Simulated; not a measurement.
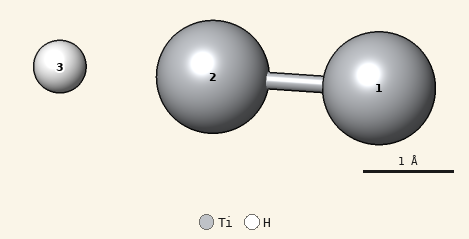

*The structure (ball-and-stick view, seen at a tilt; atoms are numbered from 1 in the order of the input). Sticks mark near contacts.*

# Run report: Ti2H2, single-point calculation

System: Ti2H2.
Method: RKS PBEsol/def2-SVPD.

Some settings of this run were made unusual or wrong on purpose. The geometry comes from this level: r2SCAN-D4/def2-TZVP.

## The input
```yaml
crystal:
  periodic: [false, false, false]
  atoms:
    - {symbol: Ti, position_ang: [-0.549512, 0.550730, -0.537916]}
    - {symbol: Ti, position_ang: [0.549292, -0.550767, 0.538092]}
    - {symbol: H, position_ang: [1.563646, -1.565219, 1.527441]}
    - {symbol: H, position_ang: [-0.499512, 0.550730, -0.237916]}
basis:
  gaussian: {orbitals: def2-SVPD}
hamiltonian: {xc: {name: PBEsol}, pseudopotentials: {relativity: none}}
scf: {omitted_lower_state_checks: [starts]}
```

Machine: 4 threads of Arm Neoverse V1, 23 GiB of memory available, shared host.

Launch command:
```bash
dft run in.yaml --threads 4 --pin off --events-out ev --progress --plain --max-ram 3916MiB
```

## What the program printed
```
Functional definition: PBEsol
  name "PBEsol"
  cite "Perdew et al., Phys. Rev. Lett. 100, 136406 (2008) doi:10.1103/PhysRevLett.100.136406"
  cite "Perdew, Burke & Ernzerhof, Phys. Rev. Lett. 77, 3865 (1996) doi:10.1103/PhysRevLett.77.3865"
  parent pbesol
  exchange = pbesol_x
  correlation = pbesol_c
these checks for a lower state are left out or cut short: starts
880 factors; their error is unknown
mean field evaluation 1: about -45580.3190 eV, gradient 4.0e2 eV
mean field evaluation 2: about -43777.1378 eV, gradient 4.5e2 eV
mean field evaluation 4: about -44816.9952 eV, gradient 6.7e2 eV
mean field evaluation 8: about -45924.6604 eV, gradient 4.5e1 eV
mean field evaluation 16: about -45930.8555 eV, gradient 4.3e-3 eV
mean field -45930.60370665 eV, -1687.9185533380 hartree, gradient 8.5e-6 eV, S^2 0.000000; 0 other end points of the search recorded, 0 dependent functions left out
reference -45930.60375628 eV, -1687.9185551621 hartree; 23, 23 occupied and 61, 61 virtual orbitals, 880 factors
Total energy: -45930.60375628 eV, -1687.9185551621 hartree
Checks for a lower state left out: starts
```

## Outcome

```json
{"quantity": "outcome", "value": "converged"}
{"quantity": "total energy", "value": "−45930.6038 eV"}
{"quantity": "SCF solution under orbital rotations", "value": "stable"}
{"quantity": "wall time", "value": "1.4 s (CPU time 5.1 s)"}
{"quantity": "peak memory", "value": "0.26 GiB"}
```

## Diagnosis

A setting was made wrong on purpose: two atoms are placed far too close. The run converged all the same; its numbers are those of the faulty input and shouldn't be used.
